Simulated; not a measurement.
# Where the states of TiTe₂ lie

TiTe₂ in the trigonal space group P3̄m1, with a = 3.777 Å and c = 6.498 Å. An r²SCAN calculation by the program (a plane-wave cutoff of 500 eV and 12 × 12 × 4 k-points); the density of states was taken on 18 × 18 × 8 k-points. Zero is the Fermi level.

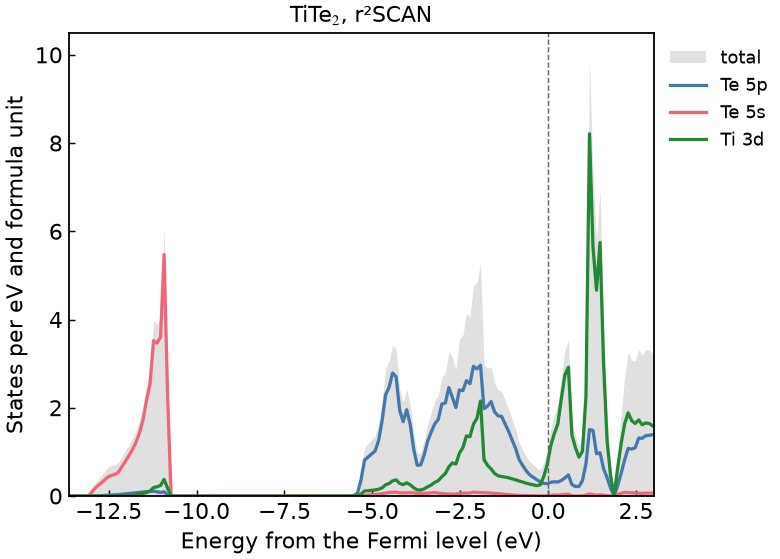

At the Fermi level the density of states is 1.2 states per eV and formula unit, mainly Ti 3d (69 %) with Te 5p (27 %). From the Fermi level filled states run without a break down to −5.5 eV; the lowest 1 eV of this range is mostly Te 5p (78 %). The highest peak of filled states in the plot, at about −10.9 eV, is mainly Te 5s (90 %).

By the usual oxidation states every shell is full or empty here, so r²SCAN may have closed a gap that the real material has. Spin–orbit coupling is left out; with Te it would split and shift some states.

The run (SCF, bands and DOS, r2SCAN, TiTe2, 3 atoms, k-mesh 12×12×4, cutoff 500 eV, dense mesh 18×18×8) took 30 s on 2 threads of Intel Xeon Platinum 8259CL at 2.50GHz (Skylake/Cascade Lake), shared host.
